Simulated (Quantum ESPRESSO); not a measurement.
# CuF2: energy over the lowest, ferro ++ against volume, fitted and tested on a withheld row

System: CuF2, 2 Cu and 4 F in the cell, space group P2_1/c. From the study “How volume moves the moments of CuF2”.

Method: PBE with U = 6 eV on Cu d; plane waves with GBRV 1.5 PBE potentials (Quantum ESPRESSO 7.5). Settings shared by all rows: cutoff 544.23 eV, 8×8×8 k-mesh, fermi-dirac occupations, smearing width 0.05 eV.

Computed values, one withheld:

```
volume (factor)  energy over the lowest, ferro ++ (meV an atom)
           0.92                                           108.6
           0.96                                            57.0
              1                                               ?
           1.04                                             8.9
           1.08                                             5.4
```

**Question.** What energy over the lowest, ferro ++ should the row at volume = 1 factor hold? Fit a suitable law to the other rows.

**Law.** Energy against volume follows the Birch–Murnaghan form, which is a polynomial in the Eulerian strain: second order (which fixes B′ at 4), a parabola in t = (V/1)^(−2/3) − 1. In symbols, E = c0 + c1 t + c2 t², with energy over the lowest, ferro ++ in meV an atom.

**Fit.** Least squares on 4 rows gives c0 = 25.017, c1 = 889.805 and c2 = 9989.7.

```
volume (factor)          t  computed     fit  computed − fit
           0.92   0.057162     108.6  108.52            0.08
           0.96   0.027588      57.0   57.17           -0.17
           1.04  -0.025808       8.9    8.71            0.19
           1.08  -0.050013       5.4    5.50           -0.10
```

The slope vanishes at t = -0.04454, so the minimum lies at V = 1 × (1 + t)^(−3/2) = 1.071. That is the minimum of this magnetic state alone.

Shape and fractional positions are held, so this modulus can lie above that of a cell free to relax.

**Prediction.** At volume = 1 factor, t = 0, so the law predicts 25.02 meV an atom. The computed value is 25.1 meV an atom, 0.08 above the prediction. The row lies between fitted rows, so this is an interpolation.

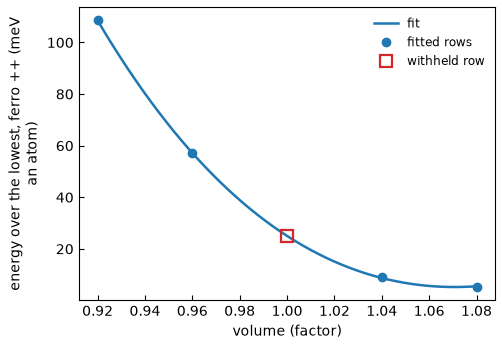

The rows, the fitted law and the withheld row.

Wall times in the study that this comes from, which may hold more runs than are used here (Quantum ESPRESSO's pw.x, SCF, CuF2, 6 atoms, k-mesh 8×8×8, cutoff 544.2 eV), all on 4 MPI ranks of Arm Neoverse V2, shared host:

| level | runs | wall time |
| --- | --- | --- |
| PBE+U, spin-polarised | 10 | 3.1 to 5.5 min each |
| PBE+U | 5 | 67 to 85 s each |

[Logs and program files are shortened in this print: banners, set-up blocks, solver, clock and traceback lines can be left out without a mark of their own.]

[Logs are printed without paths, hosts, clocks, repeated set-up lines and the standing remarks that a program may print on its own settings, such as how far it seeks lower states.]

[Hosts, paths, dates, database ids (printed as entryN), source tags and the programs' standing remarks are cut or masked in the printed files.]

[Where a cell is said to come from a database of computed structures, the database is the Materials Project.]
